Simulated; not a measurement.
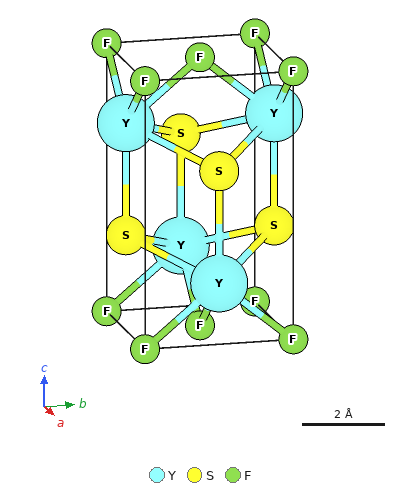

Fig. 1: The structure as given in the input (ball-and-stick view of the cell of the calculation, seen slightly off an axis).

**Single-point calculation, with input and output: YSF (charge +0.2)**

The run: single-point calculation of YSF (6 atoms in the cell, total charge +0.2). Method and program: DFT r2SCAN, scalar-relativistic, plane waves, PAW, no spin polarisation.

The structure derives from a Materials Project entry. Figures and captions count atoms from 1; the log counts them from 0 in places.

### Input file
```yaml
crystal:
  lattice:
    - [3.77298504, 0.0, 0.0]
    - [0.0, 3.77298504, 0.0]
    - [0.0, 0.0, 6.82666712]
  atoms:
    - { symbol: "Y", position: [0.0, 0.5, 0.22722802] }
    - { symbol: "Y", position: [0.5, 0.0, 0.77277198] }
    - { symbol: S, position: [0.0, 0.5, 0.64556719] }
    - { symbol: S, position: [0.5, 0.0, 0.35443281] }
    - { symbol: F, position: [0.0, 0.0, 0.0] }
    - { symbol: F, position: [0.5, 0.5, 0.0] }
total_charge: 0.2
basis:
  ecutwfc: 500
  fft_grid_basis: typed
kpoints:
  mp_grid: { grid: [8, 8, 4] }
hamiltonian:
  xc: r2scan
  pseudopotentials: { kind: paw }
scf:
  occupations: { method: gaussian, width: 0.05 }
output:
  forces: true
  stress: true
  eigenvalues: true
  bader: true
  write_density: true
  volumetric_format: npy
```

Launch command:
```bash
dft run input.yaml --threads 2 --pin off --max-ram 4096MiB --backend cpu --events-out ev --progress --plain --runs-dir out
```

### The program's output
```
Engine: dft, aarch64-unknown-linux-gnu
Pseudopotentials: kind: paw
Pseudopotential: Y, paw, valence charge 11, recommended cutoff 500 eV (meta_gga), Y.paw
Pseudopotential: S, paw, valence charge 6, recommended cutoff 500 eV (meta_gga), S.paw
Pseudopotential: F, paw, valence charge 7, recommended cutoff 500 eV (meta_gga), F.paw
Functional definition: r2SCAN
  parameter k0 = 0.174
  parameter k1 = 0.065
  parameter a1 = 4.9479
  exchange = r2scan_x(k0 = k0, k1 = k1, a1 = a1)
  correlation = r2scan_c
Crystal: 6 atoms, lattice volume = 97.180 Å³
Basis set: ecut = 500 eV, 2449 PW (Γ), exchange–correlation on 120×120×200 points (64 copies of the dense FFT grid, shifted against one another)
Bands: 30, of which v1, the nominal top of the filled ones, is band 24 counted from 1 (23 counted from 0)
Symmetry: 16 space group operations
Space group: P4/nmm (ITA 129), of the structure as read, at distance tolerance 4.6e-5 Å
k-points: 45 of 256
Non-local potential: Y, projectors of the file, l = 0: 3, l = 1: 2, l = 2: 2, l = 3: 1
Non-local potential: S, projectors of the file, l = 0: 2, l = 1: 2, l = 2: 2
Non-local potential: F, projectors of the file, l = 0: 2, l = 1: 2, l = 2: 1
PAW form: soft (Blöchl's): semilocal exchange-correlation on the pseudo side does not see the compensation charge
PAW frozen core: Y, regenerated for the run's functional (the file was generated under x = pbe(κ = 0.804, μ = 0.2195149727645171), c = pbe(β = 0.06672455060314922))
PAW frozen core: S, regenerated for the run's functional (the file was generated under x = pbe(κ = 0.804, μ = 0.2195149727645171), c = pbe(β = 0.06672455060314922))
PAW frozen core: F, regenerated for the run's functional (the file was generated under x = pbe(κ = 0.804, μ = 0.2195149727645171), c = pbe(β = 0.06672455060314922))
PAW one-centre angular grid: Y, 590 points (default); XC on 160 Gauss nodes
PAW one-centre angular grid: S, 302 points (default); XC on 160 Gauss nodes
PAW one-centre angular grid: F, 302 points (default); XC on 160 Gauss nodes
Initial density: superposition of atomic densities (neutral atoms scaled as one to the charged cell's electrons: chi_scale 0, normalization atom), corrected by the library's trained network
Initial wavefunctions: pseudopotential atomic-orbital guess
Functional: x = r2scan, c = r2scan; τ floored in thin density (d = 2e-4 eV/Å³)
SCF iter   1: F=—  HF=-11166.744555 eV  |F-HF|=—  |Δ(HF+E_count)|=         —  Δρ=1.69e-2  dr2=3.05e-1  dr2_τ=1.16e-1  ethr=1.77e-3  ⟨swp⟩=6.0  Hψ=5793  notcnv=0
preconditioner: auto → Kerker (q_TF=auto, 2.424 Å⁻¹)  [metal: Δε(μ)=0.036 eV  Ē_g=15.250 eV  σ=0.050 eV  W_gap=0.38  n_scr=20 (ndim 8)  ℏωp=23.8 eV  f_vac=0.000  D(μ)=2.36/eV (n_scr^D=16)]
SCF iter   2: F=—  HF=-11166.792480 eV  |F-HF|=—  |Δ(HF+E_count)|=   4.79e-2  Δρ=5.31e-3  dr2=6.37e-2  dr2_τ=2.90e-3  ethr=6.38e-4  ⟨swp⟩=2.0  Hψ=2585  notcnv=0  defer=79
SCF iter   3: F=—  HF=-11166.784075 eV  |F-HF|=—  |Δ(HF+E_count)|=   8.41e-3  Δρ=2.89e-3  dr2=2.58e-2  dr2_τ=4.19e-4  ethr=1.33e-4  ⟨swp⟩=2.0  Hψ=1443  notcnv=0  defer=79
SCF iter   4: F=—  HF=-11166.777280 eV  |F-HF|=—  |Δ(HF+E_count)|=   6.79e-3  Δρ=9.90e-4  dr2=4.02e-3  dr2_τ=6.74e-5  ethr=5.40e-5  ⟨swp⟩=2.1  Hψ=1820  notcnv=0  defer=79
SCF iter   5: F=—  HF=-11166.776396 eV  |F-HF|=—  |Δ(HF+E_count)|=   8.84e-4  Δρ=4.02e-4  dr2=1.96e-4  dr2_τ=1.29e-5  ethr=8.42e-6  ⟨swp⟩=2.6  Hψ=2465  notcnv=0  defer=76
SCF iter   6: F=—  HF=-11166.776388 eV  |F-HF|=—  |Δ(HF+E_count)|=   8.58e-6  Δρ=1.28e-4  dr2=1.70e-5  dr2_τ=3.27e-6  ethr=4.09e-7  ⟨swp⟩=2.0  Hψ=2233  notcnv=0  defer=76
SCF iter   7: F=—  HF=-11166.776388 eV  |F-HF|=—  |Δ(HF+E_count)|=   1.24e-7  Δρ=2.85e-5  dr2=1.42e-6  dr2_τ=7.55e-8  ethr=3.56e-8  ⟨swp⟩=2.0  Hψ=1794  notcnv=0  defer=76
SCF iter   8: F=-11166.776388 eV  HF=-11166.776388 eV  |F-HF|=7.97e-10  |Δ(HF+E_count)|=   1.60e-7  Δρ=6.61e-6  dr2=6.82e-8  dr2_τ=2.52e-9  ethr=2.09e-10  ⟨swp⟩=8.8  Hψ=6811  notcnv=0
SCF 1 converged in 8 iterations: F = -11166.776388 eV  dr2 = 6.82e-8
  greatest PAW one-centre occupation: 0.996 electrons in one spin orbital (limit 2), on the Y atom at site 1 (counted from 0), in its partial waves of l = 0
```

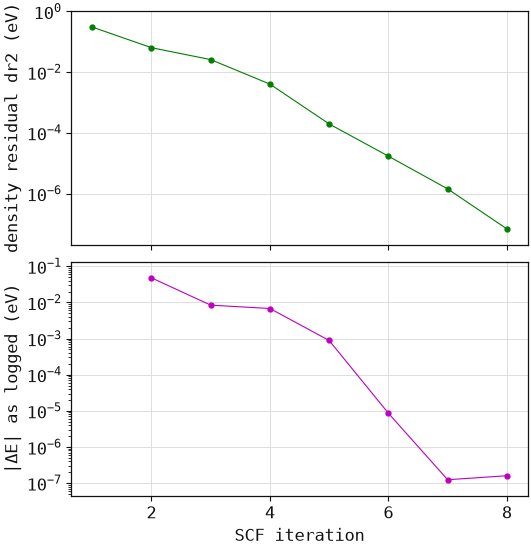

Fig. 2: Convergence of the self-consistent field: density residual dr2 and size of the energy change against the SCF iteration. The residual falls at every step.

```
SCF converged after 8 iterations
Free energy (F): -11166.776388 eV
Harris-Foulkes:  -11166.776388 eV  (|F-HF|=7.97e-10)
Internal energy: -11166.773697 eV  (E = F + TS)
E sigma→0 (E₀):  -11166.775043 eV
Entropy (-TS):   -0.002691 eV (-0.448 meV/atom)
Fermi energy:    9.097829 eV
--- Per-component energies (eV) ---
  E_band       = -234.511052
  E_kinetic    = 1239.535350
  E_local      = -2553.052219  (includes V_loc(G=0)·N_el)
  E_nonlocal   = 299.422025
  E_hartree    = 923.368775
  E_xc         = -681.967340
  E_vxc        = -869.447155  (∫ρ·V_xc dr)
  E_paw        = -7307.548284  (= ΣΔE_a)
  E_vpaw       = -247.031349  (= ΣTr[D̂ρ^β])
  E_aug_tail   = 0.002065  (compensation charges beyond the density's cutoff)
  E_vtau       = 49.330019  (kinetic-family band-sum trace: ∫τ·v_τ [+ j·A + Jᵃ·Aᵃ] dr)
  E_ewald      = -3085.943847
  E_core_change = -0.590223  (= ΣΔE_core)
  E_smearing   = -0.002691  (= −TS)
  E_closure    = -0.000000  (closes the sum)
  E_deformation_potential = 3.507609  (in the stress; not in F)
  Σ components = -11166.776388   (vs F -11166.776388, Δ=0.00e0)
--- Forces (eV/Å), atoms counted from 1 ---
  atom   1  Y      0.00000000     0.00000000    -0.25708836
  atom   2  Y      0.00000000     0.00000000     0.25708836
  atom   3  S      0.00000000     0.00000000    -0.04215271
  atom   4  S      0.00000000     0.00000000     0.04215271
  atom   5  F      0.00000000     0.00000000     0.00000000
  atom   6  F      0.00000000     0.00000000    -0.00000000
  max |Σ_I F_I| component: 5.81e-17 eV/Å
--- Stress (GPa, compression-positive) ---
        1.321630       0.000000       0.000000
        0.000000       1.321630       0.000000
        0.000000       0.000000       0.994094
  P = ⅓ Tr σ = 1.2125 GPa (12.125 kbar)
--- Band table (eV; the first three rows and the last of 45) ---
  k-point 0: bands = ["-33.9200", "-33.9027", "-16.4336", "-15.4607", "-13.1774", "-13.1682", "-13.1682", "-13.1215", "-13.1215", "-12.7958", "-3.2201", "-2.2730", "2.9370", "2.9370", "3.3490", "3.5043", "4.7213", "4.7213", "6.3533", "7.6379", "7.6379", "9.1184", "9.3146", "9.3146", "11.1792", "12.9105", "13.5509", "13.7039", "14.0367", "14.3312"]
  k-point 1: bands = ["-33.9190", "-33.9037", "-16.4324", "-15.4607", "-13.2132", "-13.1647", "-13.1647", "-13.1250", "-13.1250", "-12.7584", "-3.2759", "-2.1942", "2.9385", "2.9385", "3.2363", "3.5008", "4.7096", "4.7096", "6.5636", "7.6831", "7.6831", "8.7764", "9.2841", "9.2841", "11.3819", "12.6173", "13.6157", "13.8788", "13.9586", "14.9035"]
  k-point 2: bands = ["-33.9179", "-33.9049", "-16.4312", "-15.4608", "-13.2439", "-13.1604", "-13.1604", "-13.1294", "-13.1294", "-12.7260", "-3.3251", "-2.1211", "2.9399", "2.9399", "3.1285", "3.4972", "4.6980", "4.6980", "6.8262", "7.7302", "7.7302", "8.3980", "9.2514", "9.2514", "11.7821", "12.1317", "13.7716", "13.7895", "14.0645", "15.4392"]
  k-point 44: bands = ["-33.8828", "-33.8828", "-16.1070", "-16.1070", "-13.3236", "-13.3236", "-13.2140", "-13.2140", "-12.8664", "-12.8664", "-2.3147", "-2.3147", "2.5364", "2.5364", "3.6693", "3.6693", "4.9517", "4.9517", "5.7574", "5.7574", "7.8087", "7.8087", "8.0413", "8.0413", "14.8207", "14.8207", "15.2696", "15.2696", "15.9052", "15.9052"]
--- Bader charges: 6 sites ---
  site symbol  charge [e]  shift [e]
     0      Y      2.1828     0.0001
     1      Y      2.1828     0.0001
     2      S     -1.2401     0.0000
     3      S     -1.2401     0.0000
     4      F     -0.8427     0.0000
     5      F     -0.8427     0.0000
  estimated error of the sums over rays = 3.7e-4 e
```

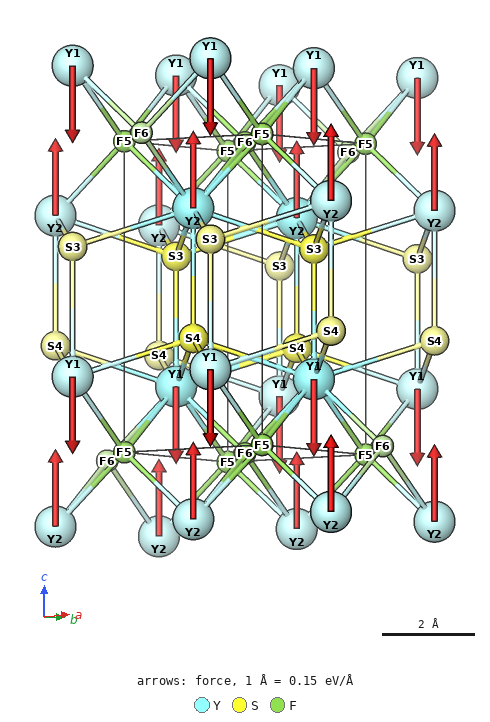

Fig. 3: Forces on the atoms as red arrows (ball-and-stick view of the cell of the calculation, seen at an oblique angle; neighbours outside the cell are drawn fainter; atoms are numbered from 1 in the order of the input). The largest act on Y1, Y2 (0.26 eV/Å). The geometry is not a stationary point of this energy.

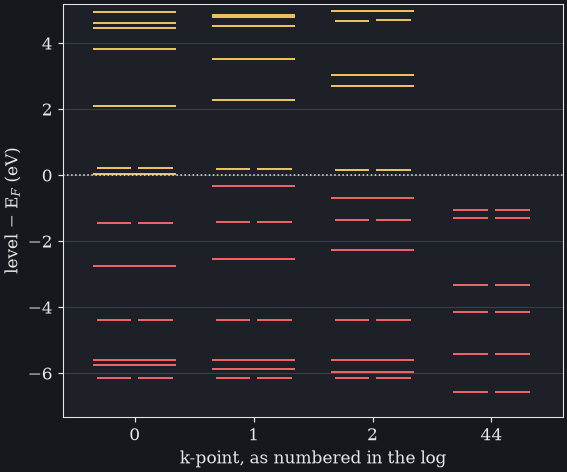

Fig. 4: Kohn–Sham levels near the Fermi level (dotted) at the few k-points that the log prints; levels within 0.02 eV of each other stand side by side. The system is metallic on the full mesh.

### Key numbers

- outcome: converged
- space group (tolerance 0.01 Å): P4/nmm (129)
- electrons treated: 47.800
- free energy: −11166.7764 eV
- Fermi energy: 9.098 eV
- gap on the k-point mesh: none (metallic)
- pressure: 1.21 GPa
- largest force (length of the vector): 0.257 eV/Å
- hardware: 2 threads of Arm Neoverse N1, 98 GiB of memory available, shared host
- wall time: 42 s (CPU time 83 s)
- peak memory: 0.6 GiB
